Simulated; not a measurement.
**Magnetic state of MnNi3 from several starts**

Does MnNi3 prefer parallel or opposed moments?

Calculated with an electronic-structure code; LDA; plane-wave spin-polarised DFT, collinear, default PAW files, self-consistent single point.

In doubt: warnings of the run leave room for a lower electronic state (steps 3, 5), so energies may not be the lowest and differences between runs may mislead.

### Step 1. Set-up

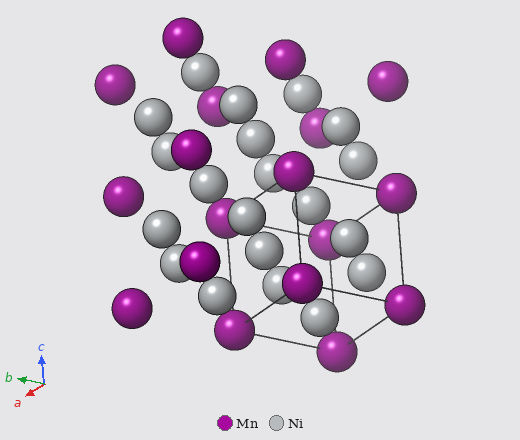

Start, viewed from a free direction; manganese purple, nickel light grey. 1×2×2 cells are drawn. Some periodic images of atoms are drawn too.

### Step 2. Start 1: ferro ++++

The first start has every moment pointing the same way.

input.yaml

```yaml
crystal:
  lattice:
    - [3.593, 0.0, 0.0]
    - [0.0, 3.593, 0.0]
    - [0.0, 0.0, 3.593]
  atoms:
    - { symbol: Mn, position: [0.0, 0.0, 0.0], spin: 3.5 }
    - { symbol: Ni, position: [0.0, 0.5, 0.5], spin: 1.0 }
    - { symbol: Ni, position: [0.5, 0.0, 0.5], spin: 1.0 }
    - { symbol: Ni, position: [0.5, 0.5, 0.0], spin: 1.0 }
magnetization:
  spin_polarized: true
kpoints:
  mp_grid: { grid: [12, 12, 12] }
hamiltonian:
  xc: lda
scf:
  occupations: { method: fermi_dirac, width: 0.05 }
checkpoint:
  write: ground.run
  compress: false
  write_wavefunctions: false
  write_every: 100000
```

On the command line:

```sh
$ dft run input.yaml --threads 2 --pin off --max-ram 5120MiB --backend cpu --events-out ev --progress --plain --runs-dir out
```

Numbers of over 12 decimals in the logs are rounded to 6 here.

Log:

```text
Engine: dft, aarch64-unknown-linux-gnu
Pseudopotentials: kind: paw
Pseudopotential: Mn, paw, valence charge 15, recommended cutoff 420 eV (normal), Mn.paw
Pseudopotential: Ni, paw, valence charge 18, recommended cutoff 420 eV (normal), Ni.paw
Functional definition: SPW92
  exchange = slater_x
  correlation = pw_c
Crystal: 4 atoms, lattice volume = 46.384 Å³
Basis set: ecut = 420 eV, 925 PW (Γ)
Bands: 46, of which v1, the nominal top of the filled ones, is band 35 counted from 1 (34 counted from 0)
Symmetry: 48 space group operations
Space group: Pm-3m (ITA 221), of the structure as read, at distance tolerance 3.6e-5 Å
Magnetic group: BNS 221.92 (UNI 1594), of the structure as read, at distance tolerance 3.6e-5 Å
k-points: 84 of 1728
Non-local potential: Mn, projectors of the file, l = 0: 3, l = 1: 2, l = 2: 3, l = 3: 1
Non-local potential: Ni, projectors of the file, l = 0: 3, l = 1: 2, l = 2: 3, l = 3: 1
PAW form: soft (Blöchl's): semilocal exchange-correlation on the pseudo side does not see the compensation charge
PAW frozen core: Mn, regenerated for the run's functional, and the local potential with it (the file was generated under x = pbe(κ = 0.804, μ = 0.219515), c = pbe(β = 0.066725))
PAW frozen core: Ni, regenerated for the run's functional, and the local potential with it (the file was generated under x = pbe(κ = 0.804, μ = 0.219515), c = pbe(β = 0.066725))
PAW one-centre angular grid: Mn, 590 points (default); XC on 64 Gauss nodes
PAW one-centre angular grid: Ni, 590 points (default); XC on 64 Gauss nodes
Initial density: superposition of atomic densities (chi_scale 0.1, normalization cell)
Starting moments: Σ|m| = 6.5 μB on 4 of 4 sites
Initial wavefunctions: pseudopotential atomic-orbital guess
Functional: x = slater, c = lda
SCF iter   1: F=—  HF=-21159.617284 eV  |F-HF|=—  |Δ(HF+E_count)|=         —  Δρ=9.97e-2 (↑9.97e-2 ↓3.92e-2)  dr2=3.83e0  dr2_m=1.06e0  M=4.498 μB ∫|m|=4.659 μB  β_m=0.30  ethr=3.10e-3  ⟨swp⟩=5.3  Hψ=24830  notcnv=0  defer=71
Mixer restart at iter 1: flushing history
preconditioner: auto → Kerker (q_TF=auto, 2.915 Å⁻¹)  [metal: Δε(μ)=0.003 eV  Ē_g=8.553 eV  σ=0.050 eV  W_gap=0.01  n_scr=18 (ndim 8)  ℏωp=33.2 eV  f_vac=0.000  D(μ)=5.78/eV (n_scr^D=80)]
spin=Collinear: Kerker preconditioning applied to the charge; magnetization (m = ρ↑ − ρ↓) channel mixes plain (no charge-response kernel on spin).
SCF iter   2: F=—  HF=-21158.197380 eV  |F-HF|=—  |Δ(HF+E_count)|=    1.42e0  Δρ=3.93e-2 (↑2.70e-2 ↓3.93e-2)  dr2=3.49e-1  dr2_m=3.75e-1  M=4.643 μB ∫|m|=4.836 μB  β_m=0.33  ethr=3.10e-3  ⟨swp⟩=2.7  Hψ=12916  notcnv=0  defer=550
SCF iter   3: F=—  HF=-21159.329402 eV  |F-HF|=—  |Δ(HF+E_count)|=    1.13e0  Δρ=3.21e-2 (↑1.53e-2 ↓3.21e-2)  dr2=1.33e-1  dr2_m=2.10e-1  M=4.715 μB ∫|m|=4.941 μB  β_m=0.61  ethr=5.05e-4  ⟨swp⟩=3.1  Hψ=11974  notcnv=0  defer=557
SCF iter   4: F=—  HF=-21161.016097 eV  |F-HF|=—  |Δ(HF+E_count)|=    1.69e0  Δρ=3.75e-2 (↑1.22e-2 ↓3.75e-2)  dr2=7.02e-1  dr2_m=8.64e-2  M=4.599 μB ∫|m|=4.859 μB  β_m=0.63  ethr=1.93e-4  ⟨swp⟩=2.9  Hψ=14159  notcnv=0  defer=566
SCF iter   5: F=—  HF=-21161.274546 eV  |F-HF|=—  |Δ(HF+E_count)|=   2.58e-1  Δρ=1.04e-2 (↑1.04e-2 ↓6.13e-3)  dr2=8.43e-2  dr2_m=6.84e-3  M=4.686 μB ∫|m|=4.965 μB  β_m=0.69  ethr=1.93e-4  ⟨swp⟩=3.0  Hψ=15429  notcnv=0  defer=565
SCF iter   6: F=—  HF=-21161.253107 eV  |F-HF|=—  |Δ(HF+E_count)|=   2.14e-2  Δρ=2.34e-3 (↑1.35e-3 ↓2.34e-3)  dr2=3.38e-3  dr2_m=8.20e-4  M=4.648 μB ∫|m|=4.922 μB  β_m=0.84  ethr=1.22e-4  ⟨swp⟩=2.1  Hψ=10470  notcnv=0  defer=638
SCF iter   7: F=—  HF=-21161.256391 eV  |F-HF|=—  |Δ(HF+E_count)|=   3.28e-3  Δρ=3.72e-3 (↑6.37e-4 ↓3.72e-3)  dr2=5.11e-3  dr2_m=1.26e-3  M=4.661 μB ∫|m|=4.940 μB  β_m=0.84  ethr=4.90e-6  ⟨swp⟩=2.0  Hψ=12185  notcnv=0  defer=638
SCF iter   8: F=—  HF=-21161.256343 eV  |F-HF|=—  |Δ(HF+E_count)|=   4.84e-5  Δρ=7.04e-4 (↑7.04e-4 ↓5.19e-4)  dr2=4.23e-4  dr2_m=1.70e-5  M=4.657 μB ∫|m|=4.935 μB  β_m=0.92  ethr=4.90e-6  ⟨swp⟩=2.0  Hψ=12030  notcnv=0  defer=638
SCF iter   9: F=—  HF=-21161.256503 eV  |F-HF|=—  |Δ(HF+E_count)|=   1.60e-4  Δρ=1.63e-4 (↑1.63e-4 ↓1.26e-4)  dr2=9.70e-6  dr2_m=5.16e-6  M=4.652 μB ∫|m|=4.930 μB  β_m=0.96  ethr=6.13e-7  ⟨swp⟩=2.0  Hψ=10562  notcnv=0  defer=638
SCF iter  10: F=—  HF=-21161.256503 eV  |F-HF|=—  |Δ(HF+E_count)|=   6.83e-7  Δρ=6.77e-5 (↑6.77e-5 ↓3.46e-5)  dr2=3.06e-6  dr2_m=3.68e-7  M=4.652 μB ∫|m|=4.930 μB  β_m=0.98  ethr=1.41e-8  ⟨swp⟩=2.3  Hψ=12118  notcnv=0  defer=638
SCF iter  11: F=—  HF=-21161.256503 eV  |F-HF|=—  |Δ(HF+E_count)|=   5.35e-8  Δρ=3.95e-5 (↑3.63e-5 ↓3.95e-5)  dr2=1.27e-6  dr2_m=1.65e-7  M=4.652 μB ∫|m|=4.931 μB  β_m=0.89  ethr=4.43e-9  ⟨swp⟩=2.0  Hψ=11678  notcnv=0  defer=638
SCF iter  12: F=—  HF=-21161.256503 eV  |F-HF|=—  |Δ(HF+E_count)|=   2.50e-7  Δρ=1.40e-5 (↑7.66e-6 ↓1.40e-5)  dr2=1.28e-7  dr2_m=5.37e-9  M=4.652 μB ∫|m|=4.931 μB  β_m=0.83  ethr=1.83e-9  ⟨swp⟩=2.0  Hψ=10489  notcnv=0  defer=638
SCF iter  13: F=—  HF=-21161.256503 eV  |F-HF|=—  |Δ(HF+E_count)|=   1.71e-8  Δρ=1.97e-6 (↑1.79e-6 ↓1.97e-6)  dr2=5.08e-9  dr2_m=1.35e-10  M=4.652 μB ∫|m|=4.931 μB  β_m=0.84  ethr=1.85e-10  ⟨swp⟩=2.0  Hψ=10220  notcnv=0  defer=638
SCF iter  14: F=-21161.256503 eV  HF=-21161.256503 eV  |F-HF|=4.80e-10  |Δ(HF+E_count)|=  4.11e-10  Δρ=8.89e-7 (↑4.55e-7 ↓8.89e-7)  dr2=7.01e-10  dr2_m=5.69e-11  M=4.652 μB ∫|m|=4.931 μB  ethr=7.36e-12  ⟨swp⟩=1.8  Hψ=19515  notcnv=0
SCF 1 converged in 14 iterations: F = -21161.256503 eV  dr2 = 7.01e-10
  greatest PAW one-centre occupation: 1.002 electrons in one spin orbital (limit 2), on the Mn atom at site 0 (counted from 0), in its partial waves of l = 1
SCF converged after 14 iterations
Magnetization: 4.6524 μB (36.8262 up, 32.1738 down)
Absolute magnetization: 4.9328 μB (∫|ρ↑−ρ↓|, with the PAW one-centre terms)
Spin contamination: 0.1371 ħ² per cell (⟨S²⟩ above its minimum at these occupations)
Per-site moments (μB) at R_I (Å): [(3.070700, 1.048012), (0.519947, 1.048012), (0.519947, 1.048012), (0.519947, 1.048012)]
Free energy (F): -21161.256503 eV
Harris-Foulkes:  -21161.256503 eV  (|F-HF|=4.80e-10)
Internal energy: -21161.217741 eV  (E = F + TS)
E sigma→0 (E₀):  -21161.237122 eV
Entropy (-TS):   -0.038762 eV (-9.691 meV/atom)
Fermi energy:    16.800483 eV
--- Per-component energies (eV) ---
  E_band       = -1107.102821
  E_kinetic    = 1151.256850
  E_local      = -12353.700252  (includes V_loc(G=0)·N_el)
  E_nonlocal   = 2162.610705
  E_hartree    = 5140.389046
  E_xc         = -365.686306
  E_vxc        = -472.518106  (∫ρ·V_xc dr)
  E_paw        = -5932.018775  (= ΣΔE_a)
  E_vpaw       = -1875.532819  (= ΣTr[D̂ρ^β])
  E_aug_tail   = 0.001170  (compensation charges beyond the density's cutoff)
  E_ewald      = -10965.756493
  E_core_change = 1.686314  (= ΣΔE_core)
  E_smearing   = -0.038762  (= −TS)
  E_closure    = 0.000000  (closes the sum)
  Σ components = -21161.256503   (vs F -21161.256503, Δ=0.00e0)
```

Run time: 20 s. Hardware: 2 threads of Arm Neoverse V1, shared host; peak memory 0.58 GiB; 39 s of CPU time.

Site moment by atom:

```
atom  site moment (μB)
 Mn1              3.07
 Ni2              0.52
 Ni3              0.52
 Ni4              0.52
```

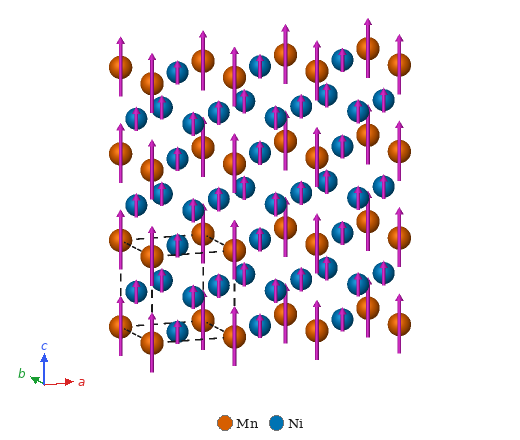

Site moment as arrows, the longest 3.07 μB. Up and down stand for the sign. Arrows give size and sign along the axis of quantisation, drawn up and down the page. Each arrow also spans its atom, so small moments look longer than they are. 3×1×3 cells are drawn. Some periodic images of atoms are drawn too.

The run ends ferromagnetic, with moments up to 3.07 μB.

### Step 3. Run 2 (antiferro q=(1/2,1/2,1/2) +−+−+−+−)

Wavevectors q are in fractions of the reciprocal vectors of the first cell as typed.

Now an order with opposed moments, at the same cutoff and smearing.

The cell is doubled to 8 atoms to hold this order.

input.yaml, the sections that differ from step 2:

```yaml
crystal:
  lattice:
    - [7.186, 0.0, 0.0]
    - [3.593, 3.593, 0.0]
    - [3.593, 0.0, 3.593]
  atoms:
    - { symbol: Mn, position: [0.0, 0.0, 0.0], spin: 3.5 }
    - { symbol: Mn, position: [0.5, 0.0, 0.0], spin: -3.5 }
    - { symbol: Ni, position: [0.5, 0.5, 0.5], spin: 1.0 }
    - { symbol: Ni, position: [0.0, 0.5, 0.5], spin: -1.0 }
    - { symbol: Ni, position: [0.0, 0.0, 0.5], spin: 1.0 }
    - { symbol: Ni, position: [0.5, 0.0, 0.5], spin: -1.0 }
    - { symbol: Ni, position: [0.0, 0.5, 0.0], spin: 1.0 }
    - { symbol: Ni, position: [0.5, 0.5, 0.0], spin: -1.0 }
kpoints:
  mp_grid: { grid: [6, 12, 12] }
# magnetization, hamiltonian, scf, checkpoint: as in step 2
```

Log:

```text
[...]
Crystal: 8 atoms, lattice volume = 92.769 Å³
Basis set: ecut = 420 eV, 1837 PW (Γ)
Bands: 91, of which v1, the nominal top of the filled ones, is band 69 counted from 1 (68 counted from 0)
Symmetry: 12 space group operations
[...]
k-points: 98 of 864
[...]
Starting moments: Σ|m| = 13 μB on 8 of 8 sites
Starting magnetic order: antiferromagnet; a translation exchanges its spin sublattices: spin-degenerate at every k-point
[...]
SCF iter   1: F=—  HF=-42317.280653 eV  |F-HF|=—  |Δ(HF+E_count)|=         —  Δρ=5.96e-2 (↑5.96e-2 ↓5.96e-2)  dr2=6.72e0  dr2_m=5.88e-1  M=0.000 μB ∫|m|=10.839 μB  β_m=0.30  ethr=3.10e-3  ⟨swp⟩=4.1  Hψ=27154  notcnv=0  defer=337
[...]
SCF iter  17: F=-42322.160521 eV  HF=-42322.160521 eV  |F-HF|=1.31e-8  |Δ(HF+E_count)|=  9.68e-10  Δρ=2.16e-6 (↑2.16e-6 ↓2.16e-6)  dr2=1.28e-8  dr2_m=6.99e-11  M=0.000 μB ∫|m|=6.690 μB  ethr=1.53e-12  ⟨swp⟩=1.4  Hψ=25936  notcnv=0
SCF 1 converged in 17 iterations: F = -42322.160521 eV  dr2 = 1.28e-8
[...]
WARN: an SCF from ferrimagnetic starting moments (-3.50, -3.50, 1.00, -1.00, 1.00, -1.00, 1.00, -1.00 Bohr magnetons, atom by atom) was not made, by what the run has read of turns of its moments that order reads lower: the deck asks for what bars it, or types moments that do (magnetization.spin_polarized, in the input reference, names some of the keys), or the run goes by scf.lower_state_search: light, the default, which as a rule tries one only behind a close that has lost an order of both signs, or on which an open d or half-filled 4f shell of a PAW file has lost a moment that was set nearer to Hund's than to what is left; [rest of the remark cut]
SCF converged after 17 iterations
Magnetization: 0.0000 μB (69.0000 up, 69.0000 down)
Absolute magnetization: 6.8314 μB (∫|ρ↑−ρ↓|, with the PAW one-centre terms)
[...]
Per-site moments (μB) at R_I (Å): [(3.002103, 1.048012), (-3.002103, 1.048012), (-1.0662635135116292e-6, 1.048012), (1.0662635135116292e-6, 1.048012), (-1.0662635126752147e-6, 1.048012), (1.0662635126752147e-6, 1.048012), (-1.0662635129428824e-6, 1.048012), (1.0662635129428824e-6, 1.048012)]
Free energy (F): -42322.160521 eV
[...]
Internal energy: -42322.048186 eV  (E = F + TS)
E sigma→0 (E₀):  -42322.104354 eV
Entropy (-TS):   -0.112335 eV (-14.042 meV/atom)
Fermi energy:    16.882180 eV
[...]
```

Wall time 91 s (2 threads); peak memory 1.2 GiB.

Site moment by atom:

```
atom  site moment (μB)
 Mn1              3.00
 Mn2             -3.00
 Ni3              0.00
 Ni4              0.00
 Ni5              0.00
 Ni6              0.00
 Ni7              0.00
 Ni8              0.00
```

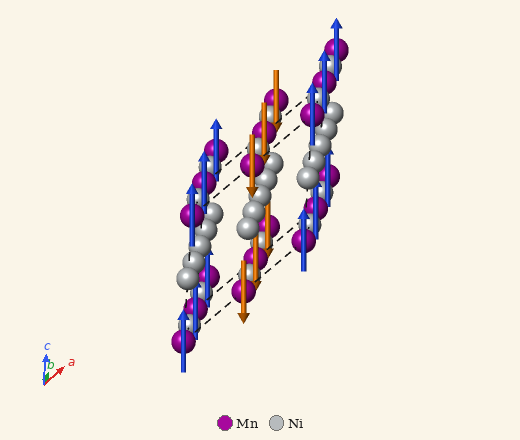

Site moment as arrows, the longest 3.00 μB. Up and down stand for the sign. Arrows give size and sign along the axis of quantisation, drawn up and down the page. The two directions have two colours. 1×2×1 cells are drawn. Some periodic images of atoms are drawn too.

The run ends antiferromagnetic, with moments up to 3.00 μB; some typed moments fell under 0.15 μB, 44.1 meV an atom above the first run in free energy.

### Step 4. Start 3: antiferro q=(0,1/2,1/2) +−+−+−+−

The cell is doubled to 8 atoms to hold this order.

This run holds the same structure in another cell (a 7.186 → 3.593 Å, b 5.081 → 7.186 Å, α 60.0 → 45.0°, β 45.0 → 90.0°, γ 45.0 → 90.0°).

input.yaml, the sections that differ from step 3:

```yaml
crystal:
  lattice:
    - [3.593, 0.0, 0.0]
    - [0.0, 7.186, 0.0]
    - [0.0, 3.593, 3.593]
  atoms:
    - { symbol: Mn, position: [0.0, 0.0, 0.0], spin: 3.5 }
    - { symbol: Mn, position: [0.0, 0.5, 0.0], spin: -3.5 }
    - { symbol: Ni, position: [0.0, 0.0, 0.5], spin: 1.0 }
    - { symbol: Ni, position: [0.0, 0.5, 0.5], spin: -1.0 }
    - { symbol: Ni, position: [0.5, 0.75, 0.5], spin: 1.0 }
    - { symbol: Ni, position: [0.5, 0.25, 0.5], spin: -1.0 }
    - { symbol: Ni, position: [0.5, 0.25, 0.0], spin: 1.0 }
    - { symbol: Ni, position: [0.5, 0.75, 0.0], spin: -1.0 }
kpoints:
  mp_grid: { grid: [12, 6, 12] }
# magnetization, hamiltonian, scf, checkpoint: as in step 3
```

Log:

```text
[... 7 set-up lines left out ...]
Crystal: 8 atoms, lattice volume = 92.769 Å³
Basis set: ecut = 420 eV, 1813 PW (Γ)
Bands: 91, of which v1, the nominal top of the filled ones, is band 69 counted from 1 (68 counted from 0)
Symmetry: 4 space group operations
[...]
Starting moments: Σ|m| = 13 μB on 8 of 8 sites; this step starts from the density that it was given
[...]
the translation (0, 0.5, 0) carries every atom to within crystal.symmetry.tolerance of an atom of its element with the starting moment reversed, but both spin channels are solved: the run starts from a saved state that isn't shown to keep it, or this solve from the single point that its walk made first
[...]
spin=Collinear: Kerker preconditioning applied to the charge; magnetization (m = ρ↑ − ρ↓) channel mixes plain (no charge-response kernel on spin).
[...]
```

Elapsed: 6.3 min, on 2 threads; peak memory 2.2 GiB.

The run was cut off at its time limit.

### Step 5. Run 4 (antiferro q=(0,0,1/2) +−+−+−−+)

The density is converged from the given moments; the state reached depends on that start.

This order needs a doubled cell of 8 atoms.

This run holds the same structure in another cell (a 7.186 → 3.593 Å, b 5.081 → 3.593 Å, c 5.081 → 7.186 Å, α 60.0 → 90.0°, β 45.0 → 90.0°, γ 45.0 → 90.0°).

input.yaml, the sections that differ from step 4:

```yaml
crystal:
  lattice:
    - [3.593, 0.0, 0.0]
    - [0.0, 3.593, 0.0]
    - [0.0, 0.0, 7.186]
  atoms:
    - { symbol: Mn, position: [0.0, 0.0, 0.0], spin: 3.5 }
    - { symbol: Mn, position: [0.0, 0.0, 0.5], spin: -3.5 }
    - { symbol: Ni, position: [0.0, 0.5, 0.25], spin: 1.0 }
    - { symbol: Ni, position: [0.0, 0.5, 0.75], spin: -1.0 }
    - { symbol: Ni, position: [0.5, 0.0, 0.25], spin: 1.0 }
    - { symbol: Ni, position: [0.5, 0.0, 0.75], spin: -1.0 }
    - { symbol: Ni, position: [0.5, 0.5, 0.0], spin: -1.0 }
    - { symbol: Ni, position: [0.5, 0.5, 0.5], spin: 1.0 }
kpoints:
  mp_grid: { grid: [12, 12, 6] }
# magnetization, hamiltonian, scf, checkpoint: as in step 4
```

Log:

```text
[...]
Crystal: 8 atoms, lattice volume = 92.769 Å³
Basis set: ecut = 420 eV, 1809 PW (Γ)
Bands: 91, of which v1, the nominal top of the filled ones, is band 69 counted from 1 (68 counted from 0)
Symmetry: 8 space group operations
[...]
k-points: 112 of 864 (time reversal used)
[...]
Starting moments: Σ|m| = 13 μB on 8 of 8 sites
[...]
Per-site moments (μB) at R_I (Å): [(3.062938, 1.048012), (-3.062938, 1.048012), (5.036945183810846e-7, 1.048012), (-5.03694518377728e-7, 1.048012), (5.036945183189012e-7, 1.048012), (-5.03694518315545e-7, 1.048012), (0.159146, 1.048012), (-0.159146, 1.048012)]
Free energy (F): -42322.237726 eV
[...]
Internal energy: -42322.122369 eV  (E = F + TS)
E sigma→0 (E₀):  -42322.180048 eV
Entropy (-TS):   -0.115356 eV (-14.420 meV/atom)
Fermi energy:    16.822106 eV
[...]
[key lines of the parts left out:]
SCF converged after 19 iterations
Magnetization: 0.0000 μB (69.0000 up, 69.0000 down)
```

Elapsed: 4.5 min, on 2 threads; peak memory 1.5 GiB.

The run ends antiferromagnetic, with moments up to 3.06 μB; some typed moments turned over, 34.4 meV an atom above the first run in free energy.

### Step 6. The states side by side

Lowest of the starts tried; no proof of the ground state; «order kept» is no where a typed moment turned over or fell under 0.15 μB. Ranking, by row:

```
                       typed order        final state  order kept  energy over the lowest (meV an atom)  energy (meV a magnetic atom)  largest moment (μB)  net moment (μB a cell)  atoms
                        ferro ++++      ferromagnetic         yes                                     0                             0                3.071                   4.652      4
    antiferro q=(0,0,1/2) +-+-+--+  antiferromagnetic          no                                 34.41                         34.41                3.063                       0      8
antiferro q=(1/2,1/2,1/2) +-+-+-+-  antiferromagnetic          no                                 44.06                         44.06                3.002                       0      8
```

### Step 7. Outcome

| Quantity | Value |
| --- | --- |
| lowest state found | ferromagnetic (typed ferro ++++) |
| largest site moment in that state | 3.07 μB |
| net moment a cell in that state | 4.65 μB |
| next state | antiferromagnetic, 34.4 meV a magnetic atom higher |

Of the runs that finished, the ferromagnetic state from the start «ferro ++++» lies lowest, with moments up to 3.07 μB, 34 meV a magnetic atom below the next, an antiferromagnetic state. 2 of 3 starts lost or turned typed moments, so their energies belong to the state reached, not the one typed. Not in the ranking, since the run did not finish: «antiferro q=(0,1/2,1/2) +−+−+−+−».

**Limits.** Only free energies at a smearing of 0.05 eV are compared; with states at the Fermi level the differences shift at zero width. Only the starts of this study were tried, which is no proof of the ground state: further patterns and wavevectors are not in the ranking. The cell is a database entry; whether it is the phase that this substance takes at low temperature was not checked, so the results belong to this structure alone.

[Logs and program files are shortened in this print: banners, set-up blocks, solver, clock and traceback lines can be left out without a mark of their own.]

[Logs are printed without paths, hosts, clocks, repeated set-up lines and the standing remarks that a program may print on its own settings, such as how far it seeks lower states.]

[Hosts, paths, dates, database ids (printed as entryN), source tags and the programs' standing remarks are cut or masked in the printed files.]

[Where a cell is said to come from a database of computed structures, the database is the Materials Project.]
